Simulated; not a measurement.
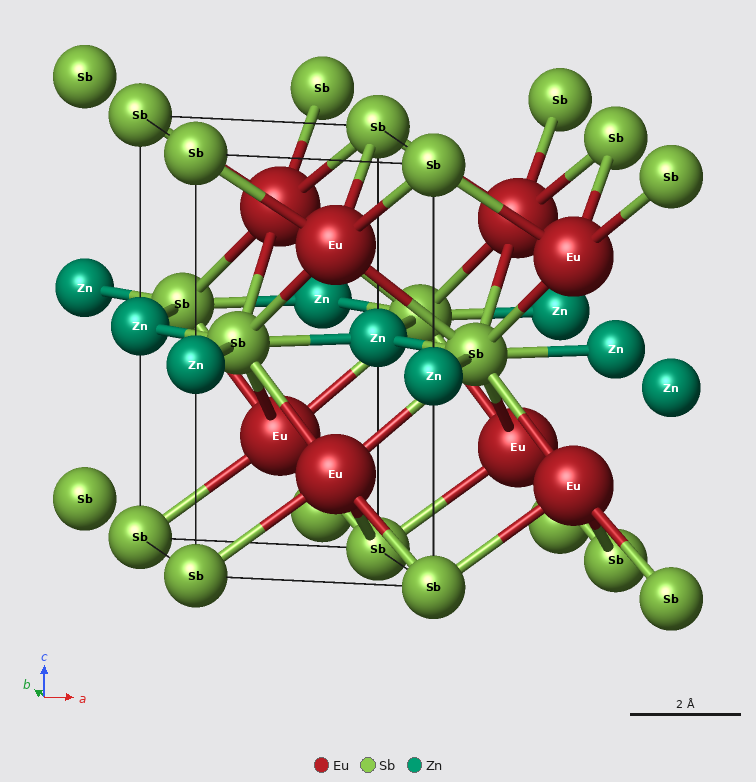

**Figure 1.** The input geometry (ball-and-stick view of the cell of the calculation, repeated 2 × 2 × 1, seen slightly off an axis). An atom can appear more than once, as a periodic image.

Run report: Eu$_{2}$ZnSb$_{2}$, geometry relaxation (part 1 of 2)

System: Eu$_{2}$ZnSb$_{2}$ (P-6m2, 5 atoms in the cell).
Method: DFT PBEsol, scalar-relativistic, plane waves, PAW, spin-polarised.

The structure derives from a Materials Project entry. Figures and captions count atoms from 1; the log counts them from 0 in places.

**What the program printed**
```
Eu: projections on atomic orbitals take those of the free atom [Kr 4d10] 4f7 5s2 5p6 5d0 6s2, of charge +0.00 (hamiltonian.pseudopotentials.projection_atoms); the dataset's partial waves leave at most 1.0e-3 of an orbital's norm unspanned inside its sphere
Engine: dft, aarch64-unknown-linux-gnu
Pseudopotentials: kind: paw
Pseudopotential: Eu, paw, valence charge 17, recommended cutoff 420 eV (normal), Eu.paw
Pseudopotential: Sb, paw, valence charge 15, recommended cutoff 420 eV (normal), Sb.paw
Pseudopotential: Zn, paw, valence charge 12, recommended cutoff 420 eV (normal), Zn.paw
Functional definition: PBEsol
  exchange = pbesol_x
  correlation = pbesol_c
Crystal: 5 atoms, lattice volume = 140.216 Å³
Basis set: ecut = 420 eV, 2745 PW (Γ), exchange–correlation on 64×64×108 points (8 copies of the dense FFT grid, shifted against one another)
Bands: 55, of which v1, the nominal top of the filled ones, is band 38 counted from 1 (37 counted from 0)
Symmetry: 12 space group operations
Space group: P-6m2 (ITA 187), of the structure as read, at distance tolerance 5.2e-5 Å
Magnetic group: BNS 187.209 (UNI 1439), of the structure as read, at distance tolerance 5.2e-5 Å
k-points: 36 of 324 (time reversal used)
Non-local potential: Eu, projectors of the file, l = 0: 3, l = 1: 2, l = 2: 2, l = 3: 3
Non-local potential: Sb, projectors of the file, l = 0: 2, l = 1: 2, l = 2: 2, l = 3: 2
Non-local potential: Zn, projectors of the file, l = 0: 2, l = 1: 2, l = 2: 3, l = 3: 1
PAW form: soft (Blöchl's): semilocal exchange-correlation on the pseudo side does not see the compensation charge
PAW frozen core: Eu, regenerated for the run's functional, and the local potential with it (the file was generated under x = pbe(κ = 0.804, μ = 0.2195149727645171), c = pbe(β = 0.06672455060314922))
PAW frozen core: Sb, regenerated for the run's functional, and the local potential with it (the file was generated under x = pbe(κ = 0.804, μ = 0.2195149727645171), c = pbe(β = 0.06672455060314922))
PAW frozen core: Zn, regenerated for the run's functional, and the local potential with it (the file was generated under x = pbe(κ = 0.804, μ = 0.2195149727645171), c = pbe(β = 0.06672455060314922))
PAW one-centre angular grid: Eu, 590 points (default); XC on 64 Gauss nodes
PAW one-centre angular grid: Sb, 590 points (default); XC on 64 Gauss nodes
PAW one-centre angular grid: Zn, 590 points (default); XC on 64 Gauss nodes
Initial density: superposition of atomic densities (chi_scale 0.1, normalization cell)
Starting moments: Σ|m| = 14.92 μB on 3 of 5 sites
Initial wavefunctions: pseudopotential atomic-orbital guess
Functional: x = pbesol(κ = 0.804, μ = 0.12345679012345678), c = pbesol(β = 0.046)
SCF iter   1: F=—  HF=-33426.838090 eV  |F-HF|=—  |Δ(HF+E_count)|=         —  Δρ=2.35e-1 (↑2.35e-1 ↓1.75e-1)  dr2=1.01e1  dr2_m=5.33e1  M=14.107 μB ∫|m|=14.746 μB  β_m=0.30  ethr=3.10e-3  ⟨swp⟩=6.4  Hψ=16341  notcnv=0
preconditioner: auto → Kerker (q_TF=auto, 2.464 Å⁻¹)  [metal: Δε(μ)=0.018 eV  Ē_g=9.658 eV  σ=0.050 eV  W_gap=0.20  n_scr=36 (ndim 8)  ℏωp=22.6 eV  f_vac=0.000  D(μ)=0.82/eV (n_scr^D=2)]
spin=Collinear: Kerker preconditioning applied to the charge; magnetization (m = ρ↑ − ρ↓) channel mixes plain (no charge-response kernel on spin).
SCF iter   2: F=—  HF=-33428.148460 eV  |F-HF|=—  |Δ(HF+E_count)|=    1.31e0  Δρ=1.44e-1 (↑1.44e-1 ↓1.26e-1)  dr2=3.12e0  dr2_m=2.32e1  M=14.016 μB ∫|m|=14.541 μB  β_m=1.00  ethr=3.10e-3  ⟨swp⟩=3.8  Hψ=9331  notcnv=0  defer=306
SCF iter   3: F=—  HF=-33421.225050 eV  |F-HF|=—  |Δ(HF+E_count)|=    6.92e0  Δρ=1.38e-2 (↑9.31e-3 ↓1.38e-2)  dr2=1.17e0  dr2_m=1.08e-1  M=13.907 μB ∫|m|=14.278 μB  β_m=0.30  ethr=3.10e-3  ⟨swp⟩=3.1  Hψ=8947  notcnv=0  defer=288
SCF iter   4: F=—  HF=-33426.126383 eV  |F-HF|=—  |Δ(HF+E_count)|=    4.90e0  Δρ=2.21e-2 (↑2.21e-2 ↓4.93e-3)  dr2=7.28e-1  dr2_m=2.14e-1  M=13.959 μB ∫|m|=14.347 μB  β_m=0.30  ethr=1.54e-3  ⟨swp⟩=3.2  Hψ=7552  notcnv=0  defer=273
SCF iter   5: F=—  HF=-33428.024100 eV  |F-HF|=—  |Δ(HF+E_count)|=    1.90e0  Δρ=1.43e-2 (↑1.43e-2 ↓3.31e-3)  dr2=3.65e-1  dr2_m=4.93e-2  M=13.741 μB ∫|m|=14.044 μB  β_m=0.30  ethr=9.58e-4  ⟨swp⟩=3.5  Hψ=8769  notcnv=0  defer=287
SCF iter   6: F=—  HF=-33429.052075 eV  |F-HF|=—  |Δ(HF+E_count)|=    1.03e0  Δρ=1.27e-2 (↑1.27e-2 ↓1.91e-3)  dr2=2.63e-1  dr2_m=4.99e-2  M=13.872 μB ∫|m|=14.241 μB  β_m=0.30  ethr=4.80e-4  ⟨swp⟩=3.7  Hψ=7745  notcnv=0  defer=267
SCF iter   7: F=—  HF=-33429.507673 eV  |F-HF|=—  |Δ(HF+E_count)|=   4.56e-1  Δρ=3.91e-3 (↑3.91e-3 ↓1.51e-3)  dr2=1.75e-2  dr2_m=8.14e-3  M=13.780 μB ∫|m|=14.098 μB  β_m=0.30  ethr=3.46e-4  ⟨swp⟩=3.1  Hψ=7487  notcnv=0  defer=260
Mixer restart at iter 7: flushing history
spin-set hold released at iteration 7 (site moments contracting): the magnetisation degrees of freedom join the quasi-Newton model from the next iteration; the mixer history was flushed
SCF iter   8: F=—  HF=-33429.675467 eV  |F-HF|=—  |Δ(HF+E_count)|=   1.68e-1  Δρ=5.43e-3 (↑5.43e-3 ↓1.56e-3)  dr2=5.63e-2  dr2_m=7.40e-3  M=13.828 μB ∫|m|=14.171 μB  β_m=0.30  ethr=2.30e-5  ⟨swp⟩=2.4  Hψ=7231  notcnv=0  defer=258
SCF iter   9: F=—  HF=-33429.741402 eV  |F-HF|=—  |Δ(HF+E_count)|=   6.59e-2  Δρ=1.48e-3 (↑1.48e-3 ↓1.35e-3)  dr2=3.15e-3  dr2_m=2.41e-3  M=13.807 μB ∫|m|=14.128 μB  β_m=0.47  ethr=2.30e-5  ⟨swp⟩=2.6  Hψ=6778  notcnv=0  defer=258
SCF iter  10: F=—  HF=-33429.830876 eV  |F-HF|=—  |Δ(HF+E_count)|=   8.95e-2  Δρ=1.38e-3 (↑1.38e-3 ↓7.49e-4)  dr2=1.62e-3  dr2_m=1.38e-3  M=13.810 μB ∫|m|=14.129 μB  β_m=0.73  ethr=4.14e-6  ⟨swp⟩=2.5  Hψ=7669  notcnv=0  defer=258
SCF iter  11: F=—  HF=-33429.839888 eV  |F-HF|=—  |Δ(HF+E_count)|=   9.01e-3  Δρ=8.39e-4 (↑8.39e-4 ↓2.23e-4)  dr2=9.31e-4  dr2_m=2.74e-4  M=13.811 μB ∫|m|=14.130 μB  β_m=0.76  ethr=2.14e-6  ⟨swp⟩=2.0  Hψ=7045  notcnv=0  defer=258
SCF iter  12: F=—  HF=-33429.840050 eV  |F-HF|=—  |Δ(HF+E_count)|=   1.61e-4  Δρ=2.16e-4 (↑2.16e-4 ↓1.84e-4)  dr2=2.34e-4  dr2_m=3.94e-6  M=13.815 μB ∫|m|=14.136 μB  β_m=0.60  ethr=1.23e-6  ⟨swp⟩=2.3  Hψ=5101  notcnv=0  defer=258
SCF iter  13: F=—  HF=-33429.839968 eV  |F-HF|=—  |Δ(HF+E_count)|=   8.14e-5  Δρ=1.87e-4 (↑1.87e-4 ↓5.86e-5)  dr2=9.27e-5  dr2_m=1.59e-5  M=13.816 μB ∫|m|=14.138 μB  β_m=0.80  ethr=3.08e-7  ⟨swp⟩=2.2  Hψ=4826  notcnv=0  defer=258
SCF iter  14: F=—  HF=-33429.839967 eV  |F-HF|=—  |Δ(HF+E_count)|=   1.64e-6  Δρ=1.45e-4 (↑1.45e-4 ↓1.70e-5)  dr2=4.22e-5  dr2_m=6.06e-6  M=13.816 μB ∫|m|=14.138 μB  β_m=0.74  ethr=1.22e-7  ⟨swp⟩=1.3  Hψ=4040  notcnv=0  defer=258
SCF iter  15: F=—  HF=-33429.839962 eV  |F-HF|=—  |Δ(HF+E_count)|=   4.48e-6  Δρ=1.33e-5 (↑1.33e-5 ↓7.20e-6)  dr2=4.69e-7  dr2_m=7.19e-8  M=13.815 μB ∫|m|=14.137 μB  β_m=0.87  ethr=5.56e-8  ⟨swp⟩=1.3  Hψ=3909  notcnv=0  defer=258
SCF iter  16: F=—  HF=-33429.839962 eV  |F-HF|=—  |Δ(HF+E_count)|=   1.77e-7  Δρ=7.48e-6 (↑7.48e-6 ↓3.47e-6)  dr2=2.05e-7  dr2_m=1.53e-8  M=13.815 μB ∫|m|=14.137 μB  β_m=0.93  ethr=6.18e-10  ⟨swp⟩=2.2  Hψ=5920  notcnv=0  defer=258
iter 17 did not close the SCF: its close was put off until two iterations running show no level that it waits for move by more than its bar (scf_convergence_deferred on its scf_iter line)
SCF iter  17: F=-33429.839962 eV  HF=-33429.839962 eV  |F-HF|=1.59e-8  |Δ(HF+E_count)|=   9.91e-9  Δρ=3.46e-6 (↑3.46e-6 ↓1.20e-6)  dr2=3.27e-8  dr2_m=2.97e-9  M=13.815 μB ∫|m|=14.137 μB  β_m=0.97  ethr=1.32e-10  ⟨swp⟩=12.7  Hψ=17881  notcnv=0
iter 18 did not close the SCF: its close was put off until two iterations running show no level that it waits for move by more than its bar (scf_convergence_deferred on its scf_iter line)
SCF iter  18: F=-33429.839962 eV  HF=-33429.839962 eV  |F-HF|=5.69e-9  |Δ(HF+E_count)|=  8.00e-10  Δρ=1.51e-6 (↑1.51e-6 ↓5.31e-7)  dr2=6.35e-9  dr2_m=5.66e-10  M=13.815 μB ∫|m|=14.137 μB  β_m=0.89  ethr=4.30e-11  ⟨swp⟩=2.0  Hψ=12200  notcnv=0
SCF iter  19: F=-33429.839962 eV  HF=-33429.839962 eV  |F-HF|=3.64e-11  |Δ(HF+E_count)|=  7.28e-10  Δρ=2.53e-7 (↑2.53e-7 ↓1.84e-7)  dr2=2.27e-10  dr2_m=2.24e-11  M=13.815 μB ∫|m|=14.137 μB  ethr=8.35e-12  ⟨swp⟩=1.9  Hψ=10665  notcnv=0
SCF 1 converged in 19 iterations: F = -33429.839962 eV  dr2 = 2.27e-10
  greatest PAW one-centre occupation: 1.000 electrons in one spin orbital (limit 2), on the Eu atom at site 1 (counted from 0), in its partial waves of l = 0
relax step   1: F+E_penalty+E_count = -33429.83996250 eV  Δ(F+E_penalty+E_count) = +0.000e0 eV  max|allowed force component| = 3.830e-3 eV/Å  Δτ_max = 0.0000 Å  P = -0.005 GPa  Ω = 140.216 Å³  (19 SCF iters, dr2 threshold 1.00e-7 eV, accepted)
Initial density: handed on by an earlier stage of this run
Starting moments: Σ|m| = 14.92 μB on 3 of 5 sites; this step starts from the density that it was given
Initial wavefunctions: pseudopotential atomic-orbital guess (no wavefunctions were taken with the density)
iter 1 solved again at ethr=1.11e-6 eV; its pass at ethr=3.10e-3 eV (dr2=8.43e-4 eV) is discarded
SCF iter   1: F=—  HF=-33429.839959 eV  |F-HF|=—  |Δ(HF+E_count)|=         —  Δρ=4.61e-6 (↑4.61e-6 ↓8.36e-7)  dr2=1.59e-8  dr2_m=7.42e-9  M=13.815 μB ∫|m|=14.137 μB  β_m=0.30  ethr=1.11e-6  ⟨swp⟩=3.2  Hψ=26034  notcnv=0
eigensolver tolerance schedule: the retry pair's looser diagonalisation over-reported the residual by 52981.42 of it (diagonalisation noise at an unbounded share of the residual, at the tolerance the schedule requests for it); recorded, not acted on — ethr = c·dr2/N_el stays at c = 1.0e-1
preconditioner: auto → Kerker (q_TF=auto, 2.464 Å⁻¹)  [metal: Δε(μ)=0.008 eV  Ē_g=10.826 eV  σ=0.050 eV  W_gap=0.09  n_scr=36 (ndim 8)  ℏωp=22.6 eV  f_vac=0.007  D(μ)=4.02/eV (n_scr^D=34)]
spin=Collinear: Kerker preconditioning applied to the charge; magnetization (m = ρ↑ − ρ↓) channel mixes plain (no charge-response kernel on spin).
SCF iter   2: F=—  HF=-33429.839962 eV  |F-HF|=—  |Δ(HF+E_count)|=   3.86e-6  Δρ=1.51e-6 (↑1.51e-6 ↓3.28e-7)  dr2=2.01e-9  dr2_m=6.32e-10  M=13.815 μB ∫|m|=14.137 μB  β_m=0.26  ethr=2.09e-11  ⟨swp⟩=4.3  Hψ=11541  notcnv=0
SCF iter   3: F=—  HF=-33429.839962 eV  |F-HF|=—  |Δ(HF+E_count)|=  5.89e-10  Δρ=1.08e-6 (↑1.08e-6 ↓2.37e-7)  dr2=9.93e-10  dr2_m=3.41e-10  M=13.815 μB ∫|m|=14.137 μB  β_m=0.34  ethr=2.64e-12  ⟨swp⟩=1.7  Hψ=4498  notcnv=0
SCF iter   4: F=—  HF=-33429.839962 eV  |F-HF|=—  |Δ(HF+E_count)|=  2.47e-10  Δρ=8.83e-7 (↑8.83e-7 ↓1.78e-7)  dr2=6.30e-10  dr2_m=2.55e-10  M=13.815 μB ∫|m|=14.137 μB  β_m=0.39  ethr=1.31e-12  ⟨swp⟩=1.5  Hψ=4139  notcnv=0
SCF iter   5: F=—  HF=-33429.839962 eV  |F-HF|=—  |Δ(HF+E_count)|=  1.89e-10  Δρ=4.52e-7 (↑4.52e-7 ↓1.21e-7)  dr2=1.81e-10  dr2_m=7.83e-11  M=13.815 μB ∫|m|=14.137 μB  β_m=0.70  ethr=1.00e-12  ⟨swp⟩=2.0  Hψ=4941  notcnv=0
SCF iter   6: F=-33429.839962 eV  HF=-33429.839962 eV  |F-HF|=3.64e-11  |Δ(HF+E_count)|=    0.00e0  Δρ=1.78e-7 (↑1.78e-7 ↓6.27e-8)  dr2=4.15e-11  dr2_m=9.82e-12  M=13.815 μB ∫|m|=14.137 μB  ethr=1.00e-12  ⟨swp⟩=3.8  Hψ=14711  notcnv=0
SCF 2 converged in 6 iterations: F = -33429.839962 eV  dr2 = 4.15e-11
relax step   2: F+E_penalty+E_count = -33429.83996250 eV  Δ(F+E_penalty+E_count) = -5.093e-11 eV  max|allowed force component| = 3.826e-3 eV/Å  Δτ_max = 0.0000 Å  P = -0.005 GPa  Ω = 140.216 Å³  stress off target by 1.38e-2 GPa  SCF on the basis re-selected at this cell (its energy is not comparable with the rows above)  (6 SCF iters)
```

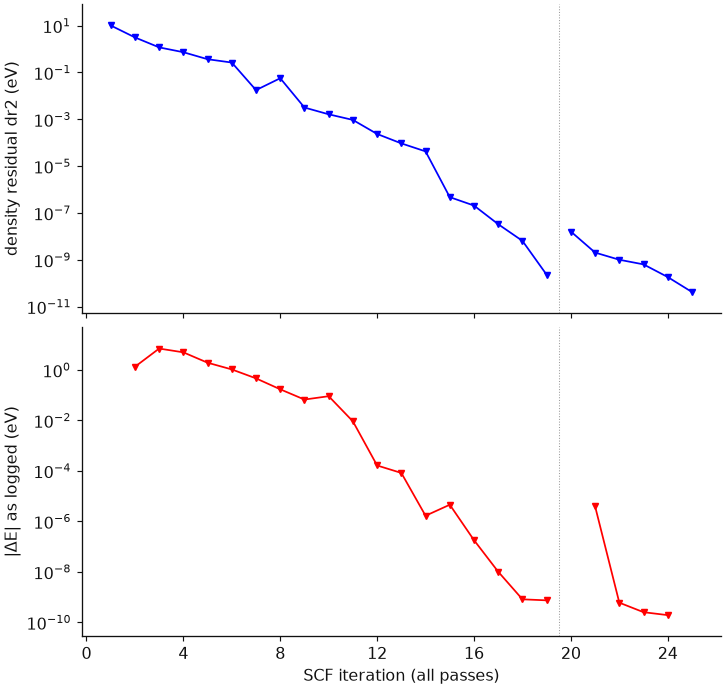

**Figure 2.** Convergence of the self-consistent field: density residual dr2 and size of the energy change against the SCF iteration. The dotted lines part the SCF passes of the relaxation: geometry steps, rejected trials and re-solves on a re-selected basis. The passes take 19 and 6 iterations.

```
basis re-selected at this cell: Δ(F+E_penalty+E_count) = -5.093e-11 eV, ΔP = +0.000 GPa vs the last step (what re-selecting the basis moved, of the pressure what is left beyond the Pulay correction that the steps carried, after the strain that the cell walked since its last selection, with what the two solves' SCF thresholds leave and, on support functions, any second-order correction that the steps lacked; it is no measure of the basis error at this ecutwfc). This SCF's stress stands 1.38e-2 GPa from its target on what of the cell is left free (relax.cell.stress_tol is 5.00e-2 GPa) and its largest allowed force component is 3.83e-3 eV/Å (relax.f_tol is 5.00e-3 eV/Å): within both
SCF converged after 6 iterations
Magnetization: 13.8150 μB (44.9075 up, 31.0925 down)
Absolute magnetization: 14.1420 μB (∫|ρ↑−ρ↓|, with the PAW one-centre terms)
Spin contamination: 0.0823 ħ² per cell (⟨S²⟩ above its minimum at these occupations)
Per-site moments (μB) at R_I (Å): [(6.722798641717431, 1.3109412122699804), (6.722798641717426, 1.3109412122699808), (-0.10894933828051367, 1.3109412122699804), (-0.015968288501917005, 1.083465493818475), (0.034171179786878295, 1.083465493818475)]
Free energy (F): -33429.839962 eV
Harris-Foulkes:  -33429.839962 eV  (|F-HF|=3.64e-11)
Internal energy: -33429.834939 eV  (E = F + TS)
```

Timing: the PBEsol cell relaxation behind this (5 atoms in its input) needed 33 s of wall time on 8 threads of Arm Neoverse V1, with a peak memory of 0.93 GiB. The command was `dft run input.yaml --threads 8 --pin off --max-ram 14336MiB --backend cpu --events-out ev --progress --plain --runs-dir out`. The host was shared, and the program was a development build.
